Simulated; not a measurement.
## Charge state +1 of H_O in ThTi2O6 (C2/m)

One charge state (+1) of a hydrogen on a lattice site in ThTi2O6 (C2/m), run in a cell of 36 host atoms with 1 O taken out and 1 H put in.

Main program and level: unnamed code; plane-wave PAW DFT, PBEsol; relaxation and single points of a defect supercell at fixed charge in a uniform background.

### Step 1. Starting point

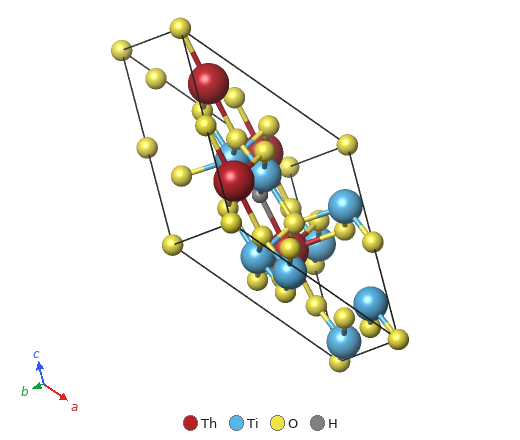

The starting structure, seen slightly off an axis (thorium red, titanium blue, oxygen yellow, hydrogen grey). Bonds to atoms that aren't drawn are left out. Some periodic images of atoms are drawn too.

The cell holds 36 atoms: 4 Th, 8 Ti, 23 O and 1 H. Cell: a = 7.981 Å, b = 8.814 Å, c = 10.563 Å, α = 47.6°, β = 103.6°, γ = 77.8°. It derives from ThTi2O6 (space group C2/m). Nearest the centre at fractional (0.332, 0.357, 0.668): H30 at 0.00 Å, Ti6 at 1.85 Å, Ti10 at 2.04 Å, Th4 at 2.31 Å, O26 at 2.45 Å, O14 at 2.70 Å, O22 at 2.74 Å, O20 at 2.96 Å. The cell carries charge +1.

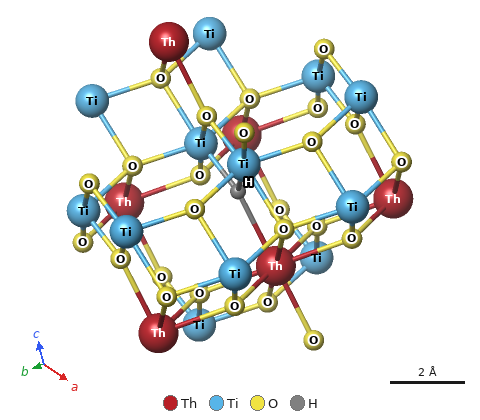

The atoms within 5 Å of the centre.

The host's dielectric constants go in as inputs: principal values (5.17, 5.68, 5.77) for the electrons alone, principal values (19.82, 32.71, 40.56) with the ions, from a response run on this crystal (DFPT, PBEsol) at that run's own cell.

The cell's shortest repeat is 7.6 Å.

### Step 2. Geometry, PBEsol

Random displacements of about 0.05 Å break the site symmetry at the start, so that the relaxation can reach a distorted minimum if there is one. Forces are taken at the zone centre alone. The cell holds 1 electron fewer than the neutral one, with a uniform background that keeps it neutral on the whole.

Input file qp1.relax/input.yaml:

```yaml
crystal:
  lattice:
    - [-3.45695774, 3.80888117, 6.10237133]
    - [6.39536449, 0.0, 6.06550118]
    - [9.85232223, 3.80888117, -0.03687014]
  atoms:
    - { symbol: Th, position: [0.0, 0.0, 0.0] }
    - { symbol: Th, position: [0.0, 0.0, 0.5] }
    - { symbol: Th, position: [0.5, 0.5, 0.0] }
    - { symbol: Th, position: [0.5, 0.5, 0.5] }
    - { symbol: Ti, position: [0.21492243, 0.39172326, 0.28507757] }
    - { symbol: Ti, position: [0.21492243, 0.39172326, 0.78507757] }
    - { symbol: Ti, position: [0.71492243, 0.89172326, 0.28507757] }
    - { symbol: Ti, position: [0.71492243, 0.89172326, 0.78507757] }
    - { symbol: Ti, position: [0.28507757, 0.10827674, 0.21492243] }
    - { symbol: Ti, position: [0.28507757, 0.10827674, 0.71492243] }
    - { symbol: Ti, position: [0.78507757, 0.60827674, 0.21492243] }
    - { symbol: Ti, position: [0.78507757, 0.60827674, 0.71492243] }
    - { symbol: O, position: [0.43689662, 0.16078592, 0.06310338] }
    - { symbol: O, position: [0.43689662, 0.16078592, 0.56310338] }
    - { symbol: O, position: [0.93689662, 0.66078592, 0.06310338] }
    - { symbol: O, position: [0.93689662, 0.66078592, 0.56310338] }
    - { symbol: O, position: [0.06310338, 0.33921408, 0.43689662] }
    - { symbol: O, position: [0.06310338, 0.33921408, 0.93689662] }
    - { symbol: O, position: [0.56310338, 0.83921408, 0.43689662] }
    - { symbol: O, position: [0.56310338, 0.83921408, 0.93689662] }
    - { symbol: O, position: [0.27434707, 0.61943501, 0.22565293] }
    - { symbol: O, position: [0.27434707, 0.61943501, 0.72565293] }
    - { symbol: O, position: [0.77434707, 0.11943501, 0.22565293] }
    - { symbol: O, position: [0.77434707, 0.11943501, 0.72565293] }
    - { symbol: O, position: [0.16786483, 0.14309006, 0.33213517] }
    - { symbol: O, position: [0.16786483, 0.14309006, 0.83213517] }
    - { symbol: O, position: [0.66786483, 0.64309006, 0.33213517] }
    - { symbol: O, position: [0.66786483, 0.64309006, 0.83213517] }
    - { symbol: O, position: [0.33213517, 0.35690994, 0.16786483] }
    - { symbol: O, position: [0.33213517, 0.35690994, 0.66786483] }
    - { symbol: O, position: [0.83213517, 0.85690994, 0.16786483] }
    - { symbol: O, position: [0.83213517, 0.85690994, 0.66786483] }
    - { symbol: O, position: [0.22565293, 0.88056499, 0.27434707] }
    - { symbol: O, position: [0.22565293, 0.88056499, 0.77434707] }
    - { symbol: O, position: [0.72565293, 0.38056499, 0.27434707] }
    - { symbol: O, position: [0.72565293, 0.38056499, 0.77434707] }
  supercell: [1, 1, 1]
  defects: [{ substitution: { at: 29, symbol: H } }]
total_charge: 1
basis:
  ecutwfc: 420
  xc_grid: 2
hamiltonian:
  xc: pbesol
kpoints:
  mp_grid: { grid: [1, 1, 1] }
scf:
  occupations: { method: fixed }
  max_iter: 80
output:
  forces: true
  charged_corrections:
    epsilon: [[5.55, 0.0, 0.29], [0.0, 5.68, 0.0], [0.29, 0.0, 5.39]]
    static_epsilon: [[24.63, 0.0, 6.23], [0.0, 40.56, 0.0], [6.23, 0.0, 27.9]]
relax:
  f_tol: 0.02
  max_steps: 80
  random_displacement: { amplitude: 0.05, seed: 4272 }
checkpoint:
  write: "../qp1.relax.run"
  compress: false
  write_wavefunctions: true
  write_every: 100000
```

On the command line:

```console
$ dft run input.yaml --threads 4 --pin off --max-ram 7536MiB --backend cpu --events-out ev --progress --plain --runs-dir out
```

Numbers of over 12 decimals in the logs are rounded to 6 here.

Output:

```text
[... repeated set-up lines and file paths are left out, and long positions are rounded to six places ...]
Engine: dft, aarch64-unknown-linux-gnu
Pseudopotentials: kind: paw
Pseudopotential: Th, paw, valence charge 12, recommended cutoff 420 eV (normal), Th.paw
Pseudopotential: Ti, paw, valence charge 12, recommended cutoff 420 eV (normal), Ti.paw
Pseudopotential: O, paw, valence charge 6, recommended cutoff 420 eV (normal), O.paw
Pseudopotential: H, paw, valence charge 1, recommended cutoff 420 eV (normal), H.paw
Functional definition: PBEsol
  exchange = pbesol_x
  correlation = pbesol_c
Crystal: 36 atoms, lattice volume = 457.028 Å³
Basis set: ecut = 420 eV, 8965 PW (Γ), exchange–correlation on 108×120×144 points (8 copies of the dense FFT grid, shifted against one another)
Bands: 177, of which v1, the nominal top of the filled ones, is band 141 counted from 1 (140 counted from 0)
Symmetry: 1 space group operations
k-points: 1
Non-local potential: Th, projectors of the file, l = 0: 3, l = 1: 2, l = 2: 2, l = 3: 3
Non-local potential: Ti, projectors of the file, l = 0: 3, l = 1: 2, l = 2: 3, l = 3: 1
Non-local potential: O, projectors of the file, l = 0: 2, l = 1: 2, l = 2: 1
Non-local potential: H, projectors of the file, l = 0: 2, l = 1: 1
PAW form: soft (Blöchl's): semilocal exchange-correlation on the pseudo side does not see the compensation charge
PAW frozen core: Th, regenerated for the run's functional, and the local potential with it (the file was generated under x = pbe(κ = 0.804, μ = 0.219515), c = pbe(β = 0.066725))
PAW frozen core: Ti, regenerated for the run's functional, and the local potential with it (the file was generated under x = pbe(κ = 0.804, μ = 0.219515), c = pbe(β = 0.066725))
PAW frozen core: O, regenerated for the run's functional, and the local potential with it (the file was generated under x = pbe(κ = 0.804, μ = 0.219515), c = pbe(β = 0.066725))
PAW one-centre angular grid: Th, 590 points (default); XC on 64 Gauss nodes
PAW one-centre angular grid: Ti, 590 points (default); XC on 64 Gauss nodes
PAW one-centre angular grid: O, 110 points (default); XC on 64 Gauss nodes
PAW one-centre angular grid: H, 110 points (default); XC on 64 Gauss nodes
Initial density: superposition of atomic densities (neutral atoms scaled as one to the charged cell's electrons: chi_scale 0, normalization atom), corrected by the library's trained network
Initial wavefunctions: pseudopotential atomic-orbital guess
Functional: x = pbesol(κ = 0.804, μ = 0.123457), c = pbesol(β = 0.046)
SCF iter   1: F=—  HF=-85000.607949 eV  |F-HF|=—  |Δ(HF+E_count)|=         —  Δρ=1.61e-2  dr2=1.47e0  ethr=1.77e-3  ⟨swp⟩=4.0  Hψ=566  notcnv=0  defer=33
preconditioner: auto → Resta (q_TF=auto, 2.517 Å⁻¹)  ε∞=6.3  [insulator: Δε(μ)=2.749 eV  Ē_g=10.919 eV  n_scr=126 (ndim 8)  ℏωp=25.2 eV  f_vac=0.079  ε∞_Penn≈6.3]
SCF iter   2: F=—  HF=-85000.408492 eV  |F-HF|=—  |Δ(HF+E_count)|=   1.99e-1  Δρ=8.65e-3  dr2=3.37e-1  ethr=5.22e-4  ⟨swp⟩=2.0  Hψ=266  notcnv=0  defer=33
SCF iter   3: F=—  HF=-85000.352783 eV  |F-HF|=—  |Δ(HF+E_count)|=   5.57e-2  Δρ=2.33e-3  dr2=4.00e-2  ethr=1.19e-4  ⟨swp⟩=2.0  Hψ=224  notcnv=0  defer=32
SCF iter   4: F=—  HF=-85000.346558 eV  |F-HF|=—  |Δ(HF+E_count)|=   6.22e-3  Δρ=9.81e-4  dr2=9.62e-3  ethr=1.42e-5  ⟨swp⟩=3.0  Hψ=276  notcnv=0  defer=34
SCF iter   5: F=—  HF=-85000.345378 eV  |F-HF|=—  |Δ(HF+E_count)|=   1.18e-3  Δρ=4.99e-4  dr2=1.63e-3  ethr=3.41e-6  ⟨swp⟩=3.0  Hψ=251  notcnv=0  defer=34
SCF iter   6: F=—  HF=-85000.345237 eV  |F-HF|=—  |Δ(HF+E_count)|=   1.41e-4  Δρ=3.17e-4  dr2=4.92e-4  ethr=5.79e-7  ⟨swp⟩=2.0  Hψ=276  notcnv=0  defer=34
SCF iter   7: F=—  HF=-85000.345224 eV  |F-HF|=—  |Δ(HF+E_count)|=   1.27e-5  Δρ=9.04e-5  dr2=4.25e-5  ethr=1.75e-7  ⟨swp⟩=2.0  Hψ=244  notcnv=0  defer=34
SCF iter   8: F=—  HF=-85000.345247 eV  |F-HF|=—  |Δ(HF+E_count)|=   2.27e-5  Δρ=7.53e-5  dr2=2.86e-5  ethr=3.55e-9  ⟨swp⟩=5.0  Hψ=579  notcnv=0
SCF iter   9: F=-85000.345247 eV  HF=-85000.345248 eV  |F-HF|=3.33e-7  |Δ(HF+E_count)|=   8.83e-7  Δρ=2.54e-5  dr2=3.64e-6  ethr=3.55e-9  ⟨swp⟩=2.0  Hψ=554  notcnv=0
SCF 1 converged in 9 iterations: F = -85000.345247 eV  dr2 = 3.64e-6
  greatest PAW one-centre occupation: 0.999 electrons in one spin orbital (limit 2), on the Ti atom at site 11 (counted from 0), in its partial waves of l = 0
relax step   1: F+E_penalty+E_count = -85000.34524721 eV  Δ(F+E_penalty+E_count) = +0.000e0 eV  max|allowed force component| = 1.935e0 eV/Å  Δτ_max = 0.0000 Å  (9 SCF iters, dr2 threshold 1.00e-5 eV, accepted)
[... the SCF cycles and remarks between the steps are left out from here to the last step ...]
relax step   2: F+E_penalty+E_count = -85001.03542798 eV  Δ(F+E_penalty+E_count) = -6.902e-1 eV  max|allowed force component| = 1.118e0 eV/Å  Δτ_max = 0.1955 Å  (7 SCF iters, dr2 threshold 1.00e-4 eV, accepted)
relax step   3: F+E_penalty+E_count = -85001.26998999 eV  Δ(F+E_penalty+E_count) = -2.346e-1 eV  max|allowed force component| = 6.129e-1 eV/Å  Δτ_max = 0.2000 Å  (7 SCF iters, dr2 threshold 7.81e-5 eV, accepted)
relax step   4: F+E_penalty+E_count = -85001.07453195 eV  Δ(F+E_penalty+E_count) = +1.955e-1 eV  max|allowed force component| = 2.118e0 eV/Å  Δτ_max = 0.2000 Å  (7 SCF iters, dr2 threshold 1.00e-4 eV, rejected (line search))
relax step   5: F+E_penalty+E_count = -85001.37004263 eV  Δ(F+E_penalty+E_count) = -1.001e-1 eV  max|allowed force component| = 2.223e-1 eV/Å  Δτ_max = 0.0980 Å  (10 SCF iters, accepted)
relax step   6: F+E_penalty+E_count = -85001.38282371 eV  Δ(F+E_penalty+E_count) = -1.278e-2 eV  max|allowed force component| = 7.290e-2 eV/Å  Δτ_max = 0.0427 Å  (7 SCF iters, dr2 threshold 6.50e-6 eV, accepted)
relax step   7: F+E_penalty+E_count = -85001.38477518 eV  Δ(F+E_penalty+E_count) = -1.951e-3 eV  max|allowed force component| = 4.187e-2 eV/Å  Δτ_max = 0.0277 Å  (7 SCF iters, dr2 threshold 5.71e-7 eV, accepted)
relax step   8: F+E_penalty+E_count = -85001.38505045 eV  Δ(F+E_penalty+E_count) = -2.753e-4 eV  max|allowed force component| = 2.697e-2 eV/Å  Δτ_max = 0.0052 Å  (7 SCF iters, accepted)
SCF iter   1: F=—  HF=-85001.384887 eV  |F-HF|=—  |Δ(HF+E_count)|=         —  Δρ=1.91e-4  dr2=1.64e-4  ethr=3.78e-7  ⟨swp⟩=4.0  Hψ=346  notcnv=0  defer=34
SCF iter   2: F=—  HF=-85001.384889 eV  |F-HF|=—  |Δ(HF+E_count)|=   1.88e-6  Δρ=9.76e-5  dr2=3.54e-5  ethr=5.82e-8  ⟨swp⟩=2.0  Hψ=265  notcnv=0  defer=28
SCF iter   3: F=—  HF=-85001.385136 eV  |F-HF|=—  |Δ(HF+E_count)|=   2.47e-4  Δρ=5.09e-5  dr2=1.31e-5  ethr=1.25e-8  ⟨swp⟩=2.0  Hψ=250  notcnv=0  defer=28
SCF iter   4: F=—  HF=-85001.385134 eV  |F-HF|=—  |Δ(HF+E_count)|=   2.21e-6  Δρ=1.20e-5  dr2=6.62e-7  ethr=4.64e-9  ⟨swp⟩=2.0  Hψ=231  notcnv=0  defer=28
SCF iter   5: F=—  HF=-85001.385134 eV  |F-HF|=—  |Δ(HF+E_count)|=   1.09e-8  Δρ=5.89e-6  dr2=1.71e-7  ethr=2.35e-10  ⟨swp⟩=2.0  Hψ=243  notcnv=0  defer=28
SCF iter   6: F=-85001.385134 eV  HF=-85001.385134 eV  |F-HF|=5.60e-9  |Δ(HF+E_count)|=   2.84e-8  Δρ=2.59e-6  dr2=3.71e-8  ethr=3.55e-11  ⟨swp⟩=4.0  Hψ=564  notcnv=0
SCF 9 converged in 6 iterations: F = -85001.385134 eV  dr2 = 3.71e-8
relax step   9: F+E_penalty+E_count = -85001.38513396 eV  Δ(F+E_penalty+E_count) = -8.351e-5 eV  max|allowed force component| = 1.018e-2 eV/Å  Δτ_max = 0.0030 Å  (6 SCF iters, accepted)
NSCF: frozen V_eff on 1 k-points
the band table was solved once a step of the walk had ended and its energy, with any forces and stress, was formed, with the checks that follow a solve (877 applications of the Hamiltonian). They found nothing against the state; [...]
SCF converged after 6 iterations
Free energy (F): -85001.385134 eV
Harris-Foulkes:  -85001.385134 eV  (|F-HF|=5.60e-9)
Internal energy: -85001.385134 eV  (E = F + TS)
E sigma→0 (E₀):  -85001.385134 eV
Fermi energy:    8.372916 eV
--- Per-component energies (eV) ---
  E_band       = -1759.623829
  E_kinetic    = 7121.341464
  E_local      = -19584.610823  (includes V_loc(G=0)·N_el)
  E_nonlocal   = 1778.532412
  E_hartree    = 7560.841448
  E_xc         = -4010.727979
  E_vxc        = -3855.695714  (∫ρ·V_xc dr)
  E_paw        = -59156.576426  (= ΣΔE_a)
  E_vpaw       = -2340.929511  (= ΣTr[D̂ρ^β])
  E_aug_tail   = 0.056080  (compensation charges beyond the density's cutoff)
  E_ewald      = -18712.717321
  E_core_change = 2.476011  (= ΣΔE_core)
  E_smearing   = -0.000000  (= −TS)
  E_closure    = 0.000000  (closes the sum)
  E_deformation_potential = 18.543608  (in the stress; not in F)
  Σ components = -85001.385134   (vs F -85001.385134, Δ=0.00e0)
--- Forces (eV/Å), atoms counted from 1 ---
  atom   1  Th    -0.00056462    -0.00722375    -0.00127167
  atom   2  Th     0.00155941    -0.00869656    -0.00036925
  atom   3  Th     0.00093880     0.00976258    -0.00212515
  atom   4  Th    -0.00615051     0.00680765     0.00859288
  atom   5  Ti     0.00118015    -0.00495318    -0.00208806
  atom   6  Ti     0.00634698     0.00064753    -0.00017239
  atom   7  Ti    -0.00230194    -0.00221789     0.00001331
  atom   8  Ti     0.00058882     0.00524585     0.00139711
  atom   9  Ti    -0.00426399    -0.00182946     0.00812506
  atom  10  Ti    -0.00043445    -0.00089816    -0.00296205
  atom  11  Ti     0.00847457    -0.00090939    -0.01017945
  atom  12  Ti    -0.00453254     0.00150364    -0.00032284
  atom  13  O     -0.00116639    -0.00308998    -0.00298680
  atom  14  O      0.00259278    -0.00254149     0.00241362
  atom  15  O     -0.00383694     0.00146707     0.00189533
  atom  16  O     -0.00083191     0.00531686     0.00104733
  atom  17  O     -0.00203302     0.00155740     0.00288374
  atom  18  O      0.00278436     0.00193706    -0.00135019
  atom  19  O      0.00327030    -0.00181284     0.00087132
  atom  20  O     -0.00184225     0.00051336     0.00200870
  atom  21  O      0.00097536     0.00116336     0.00112416
  atom  22  O     -0.00207954    -0.00165428     0.00111142
  atom  23  O      0.00151322    -0.00030108    -0.00128893
  atom  24  O      0.00175411    -0.00047236    -0.00109866
  atom  25  O      0.00251499     0.00100634    -0.00238819
  atom  26  O     -0.00096041    -0.00032179     0.00098564
  atom  27  O     -0.00370138     0.00013916     0.00078457
  atom  28  O      0.00252734    -0.00068420     0.00007933
  atom  29  O     -0.00018359    -0.00088201    -0.00267635
  atom  30  H     -0.00061741     0.00018324    -0.00295959
  atom  31  O      0.00086878     0.00031499     0.00202236
  atom  32  O     -0.00156653     0.00026170     0.00208713
  atom  33  O      0.00037574     0.00046997    -0.00322196
  atom  34  O     -0.00247383    -0.00017347    -0.00351566
  atom  35  O      0.00031911     0.00063009     0.00488833
  atom  36  O      0.00095901    -0.00021635    -0.00131641
  max |Σ_I F_I| component: 4.96e-5 eV/Å
--- Charged-cell corrections in eV (Makov–Payne, q = +1.000 e, ε = [[24.630, 0.000, 6.230], [0.000, 40.560, 0.000], [6.230, 0.000, 27.900]]) ---
  F (periodic)     = -85001.385134  (uncorrected; the corrections below are reported, never added to it)
  E_corr1          = +0.087457  (monopole, q²α_M/2ε̄L, of the cell on which ε is isotropic)
  F Makov-Payne    = -85001.297677  (F + E_corr1; no measured alignment; for a localised charge, not one spread in a band: unchecked)
  no potential alignment in this run, which stands beside a crystal: run the host's input off dft write-host-input, and read the two finished runs by dft place-levels (neither reads a slab, a wire or a sheet, whose cell leaves a vacuum)
--- Band table (eV) ---
  k-point 0: bands = ["-47.4638", "-47.4056", "-47.3782", "-47.3715", [... 169 left out ...] "13.9585", "14.0255", "14.0260", "14.0875"]
--- Relaxed structure (9 steps of the walk, 8 accepted, 0 SCFs on fresh bases) ---
  F+E_penalty+E_count = -85001.38513396 eV   max|allowed force component| = 1.018e-2 eV/Å
  atoms:
    - { symbol: Th, position: [-0.001503, 0.000557, 0.000773] }
    - { symbol: Th, position: [-0.000931, -0.006009, 0.497242] }
    - { symbol: Th, position: [0.501989, 0.491062, 0.000118] }
    - { symbol: Th, position: [0.501816, 0.504430, 0.497355] }
    - { symbol: Ti, position: [0.215044, 0.397590, 0.283456] }
    - { symbol: Ti, position: [0.205404, 0.388225, 0.793827] }
    - { symbol: Ti, position: [0.715273, 0.889725, 0.284003] }
    - { symbol: Ti, position: [0.715753, 0.896871, 0.784194] }
    - { symbol: Ti, position: [0.285849, 0.104857, 0.221601] }
    - { symbol: Ti, position: [0.282829, 0.096936, 0.716458] }
    - { symbol: Ti, position: [0.784134, 0.604569, 0.215148] }
    - { symbol: Ti, position: [0.777628, 0.613105, 0.713357] }
    - { symbol: O, position: [0.435967, 0.164283, 0.063685] }
    - { symbol: O, position: [0.434409, 0.178017, 0.564836] }
    - { symbol: O, position: [0.938335, 0.667187, 0.060878] }
    - { symbol: O, position: [0.935495, 0.664616, 0.563265] }
    - { symbol: O, position: [0.064237, 0.337528, 0.437267] }
    - { symbol: O, position: [0.060927, 0.337469, 0.938276] }
    - { symbol: O, position: [0.561261, 0.834472, 0.437961] }
    - { symbol: O, position: [0.561963, 0.839872, 0.934950] }
    - { symbol: O, position: [0.276428, 0.624212, 0.222782] }
    - { symbol: O, position: [0.279389, 0.611046, 0.719789] }
    - { symbol: O, position: [0.778452, 0.116236, 0.220842] }
    - { symbol: O, position: [0.776471, 0.124211, 0.722749] }
    - { symbol: O, position: [0.171988, 0.141759, 0.337717] }
    - { symbol: O, position: [0.172878, 0.152503, 0.826518] }
    - { symbol: O, position: [0.666491, 0.641426, 0.332674] }
    - { symbol: O, position: [0.661456, 0.652244, 0.827210] }
    - { symbol: O, position: [0.334061, 0.354779, 0.170375] }
    - { symbol: H, position: [0.326782, 0.353552, 0.672220] }
    - { symbol: O, position: [0.831484, 0.853474, 0.167754] }
    - { symbol: O, position: [0.828866, 0.859882, 0.665227] }
    - { symbol: O, position: [0.223557, 0.879776, 0.276992] }
    - { symbol: O, position: [0.225522, 0.874513, 0.773721] }
    - { symbol: O, position: [0.727426, 0.378323, 0.271738] }
    - { symbol: O, position: [0.722223, 0.381084, 0.775653] }
```

The job ended after 20 s (4 threads of Arm Neoverse V1, shared host; peak memory 0.62 GiB).

(Continued in part 2 of 2.)

[Logs are printed without paths, hosts, clocks, repeated set-up lines and the standing remarks that a program may print on its own settings, such as how far it seeks lower states.]

[Hosts, paths, dates, database ids (printed as entryN), source tags and the programs' standing remarks are cut or masked in the printed files.]

[A defect's name tells the site on which it was built; relaxed atoms can leave that site.]

[For some hosts the program warned that the k-mesh of the response run may be too coarse for force constants and the static dielectric constant; such warnings are not shown here.]
